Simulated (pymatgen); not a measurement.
# CSO in two crystal structures

CSO is shown here in two structures: trigonal R3m with a = 6.588 Å and c = 6.071 Å, and monoclinic Cm with a = 5.201 Å, b = 7.256 Å, c = 4.245 Å and β = 102.7°; both cells were computed by DFT. Both patterns are computed, not measured: kinematic X-ray intensities for Mo Kα₁ radiation (0.7093 Å) from 0° to 18°, with the atoms at rest and neutral spherical atoms. Lines under 2 % of the strongest are left out.

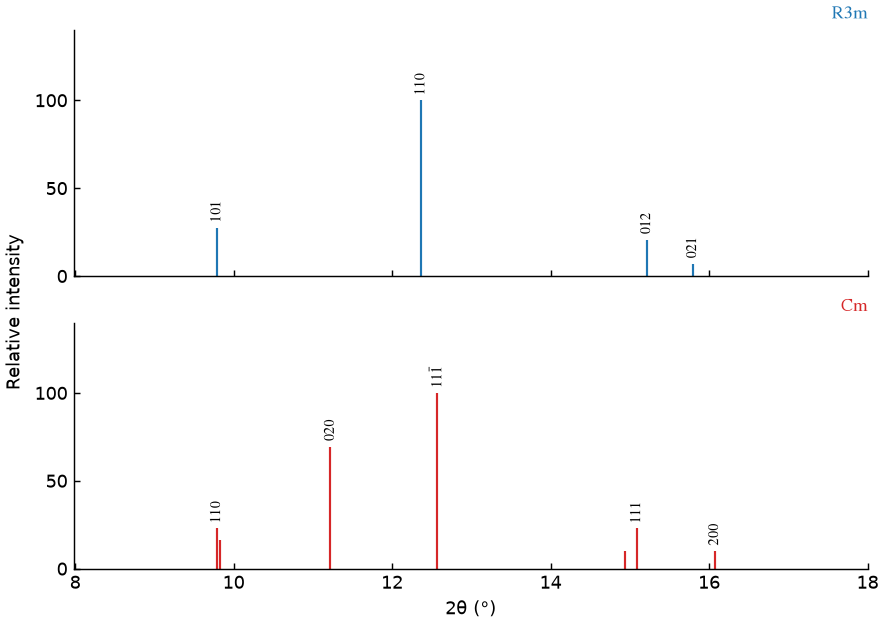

A line at 11.22° (69 %) points to Cm: R3m has none within 0.6° of it. The R3m form takes 25.4 Å³ an atom, the Cm form 26.1 Å³. The simulation doesn't tell which of the two is stable.

What the underlying runs cost (pymatgen, X-ray powder pattern, CSO): 2 runs, 1.2 s each, on 1 thread of Arm Neoverse V2, shared host.
